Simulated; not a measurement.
# MgO: vibrational heat capacity

MgO, hexagonal, space group P6₃mc (No. 186), a = 3.303 Å and c = 5.020 Å. The phonons behind the curve were computed with PBEsol from force constants that density-functional perturbation theory gave on 3 × 3 × 2 wavevectors, at the computed lattice constants.

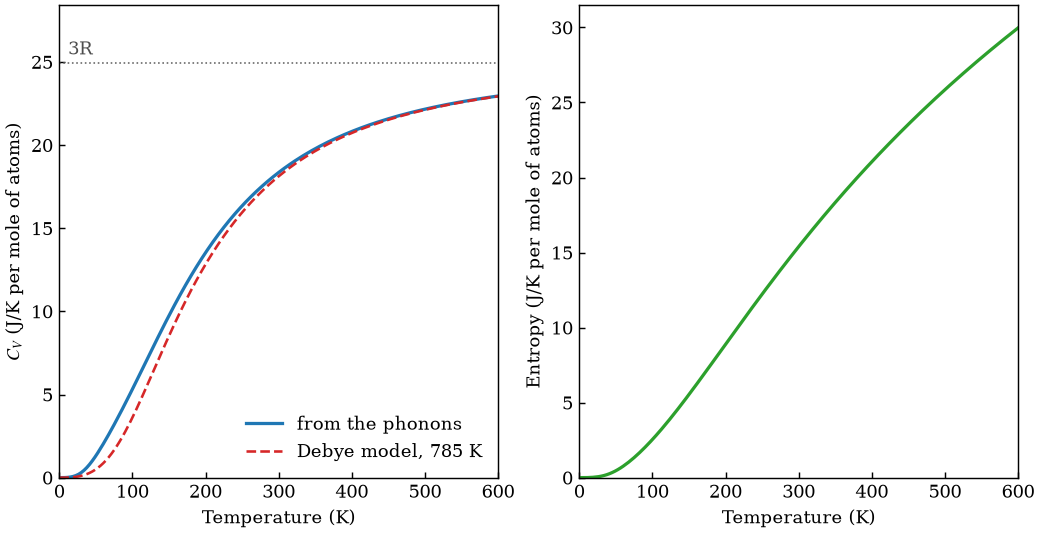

At 300 K the heat capacity is 18.4 J/K per mole of atoms, 74 % of the classical 3R = 24.9. It passes half of the classical value at 185 K. The highest phonon frequency is 707 cm⁻¹, which corresponds to 1017 K: far below that temperature the stiffest modes are hardly excited. The dashed line is a Debye model with 785 K, taken from the second moment of the spectrum. It departs most near 98 K, where it is 1.7 J/K lower than the sum over the computed modes. The vibrational entropy at 300 K is 15.4 J/K per mole of atoms. All of this is harmonic, at constant volume.

MgO normally takes another structure (Fm3̄m).

Cost of the run (DFPT phonons, PBEsol, MgO, 4 atoms, k-mesh 9×9×6, cutoff 420 eV, q-mesh 3×3×2): 2.9 min of wall time on 4 threads of Arm Neoverse V1, shared host.
